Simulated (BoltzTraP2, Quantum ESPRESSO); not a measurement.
**Strain and the band edges of ZnO (zincite)**

Aim: how do the band edges of ZnO (zincite) move and split under small strains?

Method: DFT PBE, scalar-relativistic, plane waves, PseudoDojo norm-conserving pseudopotentials, in Quantum ESPRESSO 7.5.

The experiments to compare with:

“Effect of Strain and Surface Proximity on the Acceptor Grouping in ZnO” (2023, pmc:10652265) quotes from earlier work for ZnO, wurtzite (bulk crystal): band gap (experimental band gap quoted from earlier work) about 3.38 eV [literature gap quoted in the computational methods as the target for the +U parameters …].

This is a report of a sequence of runs, with most program output left out.

## Step 1: Set-up

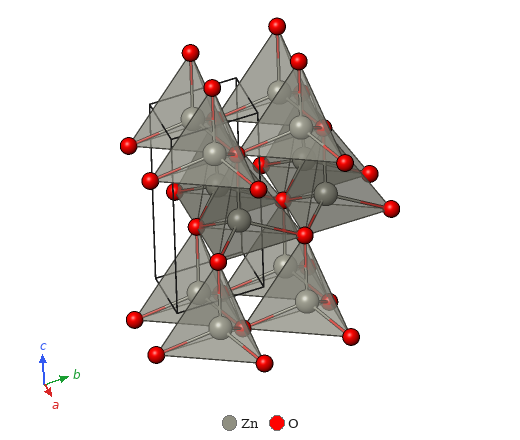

The starting structure, seen slightly off an axis (zinc grey, oxygen red). 2×2×1 cells are drawn. Some periodic images of atoms are drawn too.

## Step 2: Ground state

The self-consistent density of the unstrained cell, on which its band runs build.

scf.in reads:

```
&control
   calculation = 'scf'
   prefix = 'x'
   outdir = './tmp'
   pseudo_dir = './pseudo'
   tprnfor = .true.
   tstress = .true.
/
&system
   ibrav = 0
   nat = 4
   ntyp = 2
   ecutwfc = 84.0
   occupations = 'fixed'
   nbnd = 28
/
&electrons
   conv_thr = 1.0d-12
   mixing_beta = 0.7
   electron_maxstep = 100
/
ATOMIC_SPECIES
 Zn     65.3800  Zn.upf
 O      15.9990  O.upf
CELL_PARAMETERS angstrom
     3.249308000    0.000000000    0.000000000
    -1.624654000    2.813983000    0.000000000
     0.000000000    0.000000000    5.205709000
ATOMIC_POSITIONS crystal
 Zn     0.333333000   0.666667000   0.500000000
 Zn     0.666667000   0.333333000   0.000000000
 O      0.666667000   0.333333000   0.379010000
 O      0.333333000   0.666667000   0.879010000
K_POINTS automatic
 9 9 6 0 0 0
```

On the command line:

```console
$ OMP_NUM_THREADS=1 mpirun -n 8 pw.x -nk 8 -in scf.in > scf.out
```

Wall time 30 s (8 MPI ranks of Arm Neoverse N1, shared host); peak memory 0.09 GiB.

This step gave:

- free energy: -12278.0176 eV
- energy per atom: -3069.5044 eV
- volume per atom: 11.90 Å³
- pressure: 4.950 GPa
- gap on the ground-state mesh: 0.8716 eV

At this level the gap is 0.87 eV on the k-mesh of the self-consistent run, which can miss the band edges.

## Step 3: Curvature at the band edges

Central differences along 13 directions give the curvature at each extremum. Two step lengths are used, which the caption names.

bands.in reads:

```
&control
  verbosity = 'high'
   calculation = 'bands'
   prefix = 'x'
   outdir = './tmp'
   pseudo_dir = './pseudo'
/
&system
  nbnd = 36
   ibrav = 0
   nat = 4
   ntyp = 2
   ecutwfc = 84.0
   occupations = 'fixed'
/
&electrons
  diago_full_acc = .true.
  diago_thr_init = 1.0d-9
   conv_thr = 1.0d-12
   mixing_beta = 0.7
   electron_maxstep = 100
/
ATOMIC_SPECIES
 Zn     65.3800  Zn.upf
 O      15.9990  O.upf
CELL_PARAMETERS angstrom
     3.249308000    0.000000000    0.000000000
    -1.624654000    2.813983000    0.000000000
     0.000000000    0.000000000    5.205709000
ATOMIC_POSITIONS crystal
 Zn     0.333333000   0.666667000   0.500000000
 Zn     0.666667000   0.333333000   0.000000000
 O      0.666667000   0.333333000   0.379010000
 O      0.333333000   0.666667000   0.879010000
K_POINTS crystal
 106
   0.000000000  0.000000000  0.000000000 1
   0.004137147 -0.002068574  0.000000000 1
   0.000000000  0.003582874  0.000000000 1
   0.000000000  0.000000000  0.006628115 1
   0.002925405  0.001070772  0.000000000 1
   0.002925405 -0.003996177  0.000000000 1
   0.002925405 -0.001462703  0.004686785 1
   0.002925405 -0.001462703 -0.004686785 1
      [... 98 more points cut here ...]
```

On the command line:

```console
$ OMP_NUM_THREADS=1 mpirun -n 8 pw.x -nk 8 -in bands.in > bands.out
```

Run time: 30 s. Hardware: 8 MPI ranks; peak memory 0.09 GiB.

Numbers from this step:

* gap: 0.8717 eV
* least direct gap at the extrema: 0.8717 eV

Principal masses from central differences at 0.008 and 0.03 1/Å; none where several bands meet, where no mass tensor could be fitted or where the gap at the point is too small for a parabola; 0.04 and 0.08 1/Å away from Γ, where the plane-wave count jumps with k. Band extrema:

```csv
band,point,k1,k2,k3,valleys in the zone,degeneracy,E - E_VBM (eV),direct gap there (eV),m1 (m_e),m2 (m_e),m3 (m_e),DOS mass of one valley (m_e),conductivity mass (m_e),non-parabolicity (1/eV)
conduction,Γ,0,0,0,1,1,0.8717,0.8717,0.153,0.153,0.154,0.153,0.153,-
valence,Γ,0,0,0,1,2,0,0.8717,-,-,-,-,-,-
```

The refined gap is 0.872 eV, within a few meV of the value on the ground-state mesh.

## Step 4: Ground state of the strained cell: uniform, +1 %

Uniform scaling of the cell gives the volume potentials and the stiffness against it.

The cell differs from the one that the last finished run ended in (a 3.249 → 3.282 Å, b 3.249 → 3.282 Å, c 5.206 → 5.258 Å).

relax.in reads:

```
&control
   calculation = 'relax'
   prefix = 'x'
   outdir = './tmp'
   pseudo_dir = './pseudo'
   tprnfor = .true.
   tstress = .true.
   forc_conv_thr = 2.0d-05
   etot_conv_thr = 1.0d-07
   nstep = 40
/
&system
   ibrav = 0
   nat = 4
   ntyp = 2
   ecutwfc = 84.0
   occupations = 'fixed'
   nbnd = 28
/
&electrons
   conv_thr = 1.0d-10
   mixing_beta = 0.7
   electron_maxstep = 100
/
&ions
/
ATOMIC_SPECIES
 Zn     65.3800  Zn.upf
 O      15.9990  O.upf
CELL_PARAMETERS angstrom
     3.281801080    0.000000000    0.000000000
    -1.640900540    2.842122830    0.000000000
     0.000000000    0.000000000    5.257766090
ATOMIC_POSITIONS crystal
 Zn     0.333333000   0.666667000   0.500000000
 Zn     0.666667000   0.333333000   0.000000000
 O      0.666667000   0.333333000   0.379010000
 O      0.333333000   0.666667000   0.879010000
K_POINTS automatic
 9 9 4 0 0 0
```

On the command line:

```console
$ OMP_NUM_THREADS=1 mpirun -n 8 pw.x -nk 8 -in relax.in > relax.out
```

Run time: 86 s. Hardware: 8 MPI ranks; peak memory 0.3 GiB.

Step by step:

```csv
step,energy less that of the first step (eV),largest force (eV/Å)
1,0.0000,0.0638
2,-0.0003,0.0480
3,-0.0005,0.0309
4,-0.0007,0.0059
5,-0.0007,0.0001
6,-0.0007,0.0001
```

The relaxed structure:

```xyz
4
Lattice="3.2818 0.0000 0.0000 -1.6409 2.8421 0.0000 0.0000 0.0000 5.2578" Properties=species:S:1:pos:R:3 pbc="T T T"
Zn    0.0000    1.8947    2.6234
Zn    1.6409    0.9474   -0.0054
O     1.6409    0.9474    1.9982
O     0.0000    1.8947    4.6271
```

A gap read on the k-mesh alone can miss the band edges.

## Step 5: Strained cell: uniform, +1 %

The levels at the band extrema in this cell.

bands.in reads:

```
&control
  verbosity = 'high'
   calculation = 'bands'
   prefix = 'x'
   outdir = './tmp'
   pseudo_dir = './pseudo'
/
&system
  nbnd = 34
   ibrav = 0
   nat = 4
   ntyp = 2
   ecutwfc = 84.0
   occupations = 'fixed'
/
&electrons
  diago_full_acc = .true.
  diago_thr_init = 1.0d-9
   conv_thr = 1.0d-10
   mixing_beta = 0.7
   electron_maxstep = 100
/
ATOMIC_SPECIES
 Zn     65.3800  Zn.upf
 O      15.9990  O.upf
CELL_PARAMETERS angstrom
     3.281801080    0.000000000    0.000000000
    -1.640900540    2.842122830    0.000000000
     0.000000000    0.000000000    5.257766090
ATOMIC_POSITIONS crystal
 Zn     0.333333000   0.666667000   0.498965610
 Zn     0.666667000   0.333333000  -0.001034390
 O      0.666667000   0.333333000   0.380044390
 O      0.333333000   0.666667000   0.880044390
K_POINTS crystal
 2
   0.000000000  0.000000000  0.000000000 1
   0.000000000  0.000000000  0.000000000 1
```

On the command line:

```console
$ OMP_NUM_THREADS=1 mpirun -n 8 pw.x -nk 8 -in bands.in > bands.out
```

Elapsed: 2.7 s, on 8 MPI ranks; peak memory 0.3 GiB; 21 s of CPU time.

From the highest filled level of the list; bands 1 to 26 are filled. Levels at the listed points:

```csv
k1,k2,k3,band 24 (eV),band 25 (eV),band 26 (eV),band 27 (eV),band 28 (eV),band 29 (eV)
0,0,0,-0.0708,0,0,0.8229,5.164,8.188
0,0,0,-0.0708,0,0,0.8229,5.164,8.188
```

## Step 6: Ground state of the strained cell: uniform, -1 %

The opposite sign, so that central differences cancel the even orders.

The cell differs from the one that the last finished run ended in (a 3.282 → 3.217 Å, b 3.282 → 3.217 Å, c 5.258 → 5.154 Å).

Changes to relax.in since step 4:

```diff
@@ -30,5 +30,5 @@
 CELL_PARAMETERS angstrom
-     3.281801080    0.000000000    0.000000000
-    -1.640900540    2.842122830    0.000000000
-     0.000000000    0.000000000    5.257766090
+     3.216814920    0.000000000    0.000000000
+    -1.608407460    2.785843170    0.000000000
+     0.000000000    0.000000000    5.153651910
 ATOMIC_POSITIONS crystal
```

On the command line:

```console
$ OMP_NUM_THREADS=1 mpirun -n 8 pw.x -nk 8 -in relax.in > relax.out
```

Wall time 67 s (8 MPI ranks); peak memory 0.3 GiB.

Relaxation path:

```csv
step,energy less that of the first step (eV),largest force (eV/Å)
1,0.0000,0.0839
2,-0.0005,0.0574
3,-0.0008,0.0289
4,-0.0009,0.0007
5,-0.0009,0.0005
```

The relaxation ends 0.2 meV an atom lower, with a largest force of 5.1e-4 eV/Å.

## Step 7: Strained cell: uniform, -1 %

bands.in reads:

```
&control
  verbosity = 'high'
   calculation = 'bands'
   prefix = 'x'
   outdir = './tmp'
   pseudo_dir = './pseudo'
/
&system
  nbnd = 34
   ibrav = 0
   nat = 4
   ntyp = 2
   ecutwfc = 84.0
   occupations = 'fixed'
/
&electrons
  diago_full_acc = .true.
  diago_thr_init = 1.0d-9
   conv_thr = 1.0d-10
   mixing_beta = 0.7
   electron_maxstep = 100
/
ATOMIC_SPECIES
 Zn     65.3800  Zn.upf
 O      15.9990  O.upf
CELL_PARAMETERS angstrom
     3.216814920    0.000000000    0.000000000
    -1.608407460    2.785843170    0.000000000
     0.000000000    0.000000000    5.153651910
ATOMIC_POSITIONS crystal
 Zn     0.333333000   0.666667000   0.498919335
 Zn     0.666667000   0.333333000  -0.001080665
 O      0.666667000   0.333333000   0.380090665
 O      0.333333000   0.666667000   0.880090665
K_POINTS crystal
 2
   0.000000000  0.000000000  0.000000000 1
   0.000000000  0.000000000  0.000000000 1
```

On the command line:

```console
$ OMP_NUM_THREADS=1 mpirun -n 8 pw.x -nk 8 -in bands.in > bands.out
```

Run time: 2.5 s. Hardware: 8 MPI ranks; peak memory 0.3 GiB; 19 s of CPU time.

From the highest filled level of the list; bands 1 to 26 are filled. Levels at the listed points:

```csv
k1,k2,k3,band 24 (eV),band 25 (eV),band 26 (eV),band 27 (eV),band 28 (eV),band 29 (eV)
0,0,0,-0.0941,0,0,0.9191,5.396,8.391
0,0,0,-0.0941,0,0,0.9191,5.396,8.391
```

## Step 8: Ground state of the strained cell: along x, +1 %

A stretch along x gives the potentials and stresses for that axis.

The cell differs from the one that the last finished run ended in (a 3.217 → 3.282 Å, b 3.217 → 3.257 Å, c 5.154 → 5.206 Å, γ 120.0 → 120.2°).

Changes to relax.in since step 6:

```diff
@@ -30,5 +30,5 @@
 CELL_PARAMETERS angstrom
-     3.216814920    0.000000000    0.000000000
-    -1.608407460    2.785843170    0.000000000
-     0.000000000    0.000000000    5.153651910
+     3.281801080    0.000000000    0.000000000
+    -1.640900540    2.813983000    0.000000000
+     0.000000000    0.000000000    5.205709000
 ATOMIC_POSITIONS crystal
```

On the command line:

```console
$ OMP_NUM_THREADS=1 mpirun -n 8 pw.x -nk 8 -in relax.in > relax.out
```

The job ended after 5.5 min (8 MPI ranks; peak memory 0.3 GiB; 44 min of CPU time).

The steps of the relaxation:

```csv
step,energy less that of the first step (eV),largest force (eV/Å)
1,0.0000,0.1363
2,-0.0013,0.0984
3,-0.0022,0.0575
4,-0.0027,0.0067
5,-0.0027,0.0054
6,-0.0027,0.0037
7,-0.0027,0.0022
8,-0.0027,0.0027
9,-0.0027,0.0029
10,-0.0027,0.0029
11,-0.0027,0.0025
12,-0.0027,0.0013
13,-0.0027,0.0006
14,-0.0027,0.0004
```

The atoms that moved most (Å):

```csv
atom,dx,dy,dz,length
O4,0.000,-0.007,0.009,0.011
O3,0.000,0.007,0.009,0.011
Zn2,0.000,0.003,-0.009,0.009
Zn1,0.000,-0.003,-0.009,0.009
```

The relaxation ends 0.7 meV an atom lower, with a largest force of 3.7e-4 eV/Å.

## Step 9: Strained cell: along x, +1 %

bands.in reads:

```
&control
  verbosity = 'high'
   calculation = 'bands'
   prefix = 'x'
   outdir = './tmp'
   pseudo_dir = './pseudo'
/
&system
  nbnd = 34
   ibrav = 0
   nat = 4
   ntyp = 2
   ecutwfc = 84.0
   occupations = 'fixed'
/
&electrons
  diago_full_acc = .true.
  diago_thr_init = 1.0d-9
   conv_thr = 1.0d-10
   mixing_beta = 0.7
   electron_maxstep = 100
/
ATOMIC_SPECIES
 Zn     65.3800  Zn.upf
 O      15.9990  O.upf
CELL_PARAMETERS angstrom
     3.281801080    0.000000000    0.000000000
    -1.640900540    2.813983000    0.000000000
     0.000000000    0.000000000    5.205709000
ATOMIC_POSITIONS crystal
 Zn     0.332827604   0.665656207   0.498291622
 Zn     0.667172396   0.334343793  -0.001708378
 O      0.667835963   0.335670927   0.380718378
 O      0.332164037   0.664329073   0.880718378
K_POINTS crystal
 2
   0.000000000  0.000000000  0.000000000 1
   0.000000000  0.000000000  0.000000000 1
```

On the command line:

```console
$ OMP_NUM_THREADS=1 mpirun -n 8 pw.x -nk 8 -in bands.in > bands.out
```

Elapsed: 2.6 s, on 8 MPI ranks; peak memory 0.3 GiB.

From the highest filled level of the list; bands 1 to 26 are filled. Levels at the listed points:

```csv
k1,k2,k3,band 24 (eV),band 25 (eV),band 26 (eV),band 27 (eV),band 28 (eV),band 29 (eV)
0,0,0,-0.0876,-0.0247,0,0.8489,5.21,8.287
0,0,0,-0.0876,-0.0247,0,0.8489,5.21,8.287
```

## Step 10: Ground state of the strained cell: along x, -1 %

The same strain reversed: the difference of the two runs gives the linear term.

The cell differs from the one that the last finished run ended in (a 3.282 → 3.217 Å, b 3.257 → 3.241 Å, γ 120.2 → 119.8°).

Changes to relax.in since step 8:

```diff
@@ -30,4 +30,4 @@
 CELL_PARAMETERS angstrom
-     3.281801080    0.000000000    0.000000000
-    -1.640900540    2.813983000    0.000000000
+     3.216814920    0.000000000    0.000000000
+    -1.608407460    2.813983000    0.000000000
      0.000000000    0.000000000    5.205709000
```

On the command line:

```console
$ OMP_NUM_THREADS=1 mpirun -n 8 pw.x -nk 8 -in relax.in > relax.out
```

Run time: 4.9 min. Hardware: 8 MPI ranks; peak memory 0.3 GiB.

Step by step:

```csv
step,energy less that of the first step (eV),largest force (eV/Å)
1,0.0000,0.0878
2,-0.0005,0.0604
3,-0.0008,0.0299
4,-0.0009,0.0043
5,-0.0009,0.0034
6,-0.0009,0.0026
7,-0.0009,0.0017
8,-0.0009,0.0024
9,-0.0009,0.0028
10,-0.0009,0.0029
11,-0.0009,0.0024
12,-0.0009,0.0011
13,-0.0009,0.0004
```

The relaxed structure:

```cif
data_structure
_symmetry_space_group_name_H-M 'P 1'
_symmetry_Int_Tables_number 1
_cell_length_a 3.2168
_cell_length_b 3.2412
_cell_length_c 5.2057
_cell_angle_alpha 90.000
_cell_angle_beta 90.000
_cell_angle_gamma 119.751
_cell_volume 47.12
loop_
_atom_site_label
_atom_site_type_symbol
_atom_site_fract_x
_atom_site_fract_y
_atom_site_fract_z
_atom_site_occupancy
Zn1 Zn 0.33387 0.66774 0.49960 1
Zn2 Zn 0.66613 0.33226 0.99960 1
O3 O 0.66548 0.33097 0.37941 1
O4 O 0.33452 0.66903 0.87941 1
```

The relaxation ends 0.2 meV an atom lower, with a largest force of 3.7e-4 eV/Å.

## Step 11: Strained cell: along x, -1 %

Changes to bands.in since step 9:

```diff
@@ -26,10 +26,10 @@
 CELL_PARAMETERS angstrom
-     3.281801080    0.000000000    0.000000000
-    -1.640900540    2.813983000    0.000000000
+     3.216814920    0.000000000    0.000000000
+    -1.608407460    2.813983000    0.000000000
      0.000000000    0.000000000    5.205709000
 ATOMIC_POSITIONS crystal
- Zn     0.332827604   0.665656207   0.498291622
- Zn     0.667172396   0.334343793  -0.001708378
- O      0.667835963   0.335670927   0.380718378
- O      0.332164037   0.664329073   0.880718378
+ Zn     0.333867184   0.667735367   0.499598826
+ Zn     0.666132816   0.332264633  -0.000401174
+ O      0.665483348   0.330965695   0.379411174
+ O      0.334516652   0.669034305   0.879411174
 K_POINTS crystal
```

On the command line:

```console
$ OMP_NUM_THREADS=1 mpirun -n 8 pw.x -nk 8 -in bands.in > bands.out
```

Elapsed: 2.5 s, on 8 MPI ranks; peak memory 0.3 GiB.

From the highest filled level of the list; bands 1 to 26 are filled. Levels at the listed points:

```csv
k1,k2,k3,band 24 (eV),band 25 (eV),band 26 (eV),band 27 (eV),band 28 (eV),band 29 (eV)
0,0,0,-0.1003,-0.0251,0,0.8682,5.324,8.268
0,0,0,-0.1003,-0.0251,0,0.8682,5.324,8.268
```

## Step 12: Ground state of the strained cell: along z, +1 %

A stretch along z gives the potentials and stresses for that axis.

The cell differs from the one that the last finished run ended in (a 3.217 → 3.249 Å, b 3.241 → 3.249 Å, c 5.206 → 5.258 Å, γ 119.8 → 120.0°).

Changes to relax.in since step 10:

```diff
@@ -30,5 +30,5 @@
 CELL_PARAMETERS angstrom
-     3.216814920    0.000000000    0.000000000
-    -1.608407460    2.813983000    0.000000000
-     0.000000000    0.000000000    5.205709000
+     3.249308000    0.000000000    0.000000000
+    -1.624654000    2.813983000    0.000000000
+     0.000000000    0.000000000    5.257766090
 ATOMIC_POSITIONS crystal
```

On the command line:

```console
$ OMP_NUM_THREADS=1 mpirun -n 8 pw.x -nk 8 -in relax.in > relax.out
```

Run time: 61 s. Hardware: 8 MPI ranks; peak memory 0.3 GiB.

[end of part 1 of 2]

[Launcher and loader lines and one remark on files are left out of these logs.]

[Logs are printed without paths, hosts, clocks, repeated set-up lines and the standing remarks that a program may print on its own settings, such as how far it seeks lower states.]

[Hosts, paths, dates, database ids (printed as entryN), source tags and the programs' standing remarks are cut or masked in the printed files.]
